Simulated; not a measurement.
# EuNi₂As₂ seen along its three axes

EuNi₂As₂ (space group I4/mmm, No. 139); a = 4.033 Å and c = 9.954 Å. The picture shows the structure after relaxing cell and atoms with PBEsol.

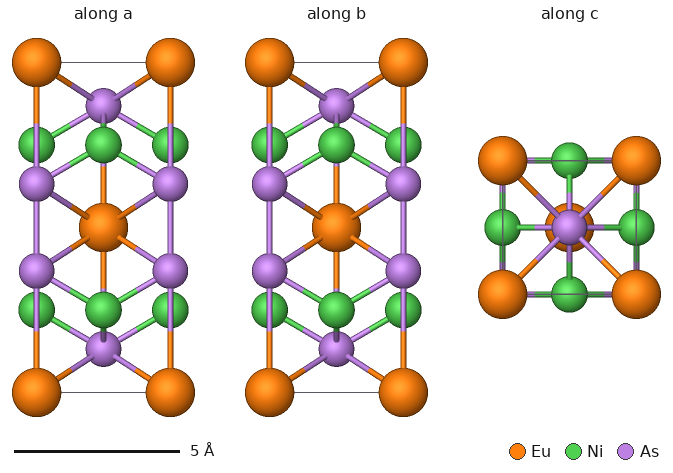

Down c the outline of the cell is a square, 4.03 Å on a side. The other two views show the cell's height c = 9.95 Å.

Atoms that lie behind one another merge in such a view: the 27 balls drawn show at 17 places down a, 17 places down b and 9 places down c.

The run (cell relaxation, PBEsol, spin-polarised, EuNi2As2, 5 atoms, k-mesh 14×14×14, cutoff 420 eV) took 5.7 min on 4 threads of Arm Neoverse V1, shared host.
